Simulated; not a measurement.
# Si in [Ne] 3s2 3p2: an all-electron calculation

Aim: the levels, the sizes of the orbitals and the parts of the energy of neutral silicon.

Method: Dirac Kohn-Sham, BLYP, spin-unpolarised, spherical densities, point nucleus; open shells are shared between the two j in proportion to 2j + 1. Code: a radial shooting solver on a logarithmic mesh, Libxc functionals.

### Step 1. The system

```
element       : silicon (Z = 14)
charge        : 0
electrons     : 14
configuration : [Ne] 3s2 3p2
```

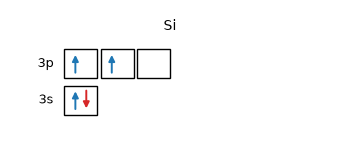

Outer shells as boxes.

### Step 2. Self-consistent calculation

Settings of this run:

```text
Z 14
configuration [Ne] 3s2 3p2 4s0 3d0 4p0 4f0
relativity Dirac
functional b88,lyp
spin unpolarised
j_filling average
nucleus point
c 137.035999084
```

The run is started by

```bash
> python run_ks.py task.json out
```

All runs below come from this command, one after another.

**Question.** What will this run give?

**Answer**, as computed:

| quantity | value |
| --- | --- |
| total energy | -289.99995 hartree |
| exchange-correlation share of it | 7.18 % |
| −T/E | 1.0030 |
| highest occupied level | 3p3/2, -3.917 eV |
| most extended occupied level | 3p3/2, <r> = 2.82 bohr |
| radius at density 0.001 e/bohr³ | 4.46 bohr |
| maxima of the radial density | 3 |
| ionisation energy, NIST | 8.152 (exp.) eV |

What this shows: The radial density shows 3 maxima for 3 occupied principal shells. Relativity lifts −T/E to 1.003. Minus the highest eigenvalue, 3.917 eV, is 48 % of the tabulated ionisation energy (8.152 eV); the potential of a semilocal functional falls off too fast, so its top eigenvalue is too shallow. Spin polarisation and multiplet splitting are left out.

**Sources of the measured values.**

From NIST: ionisation energy of Si 8.15168 eV.

Time and hardware: the run behind this needed 0.13 s of wall time on one thread of Arm Neoverse N1. The host was shared, so the time is rough.
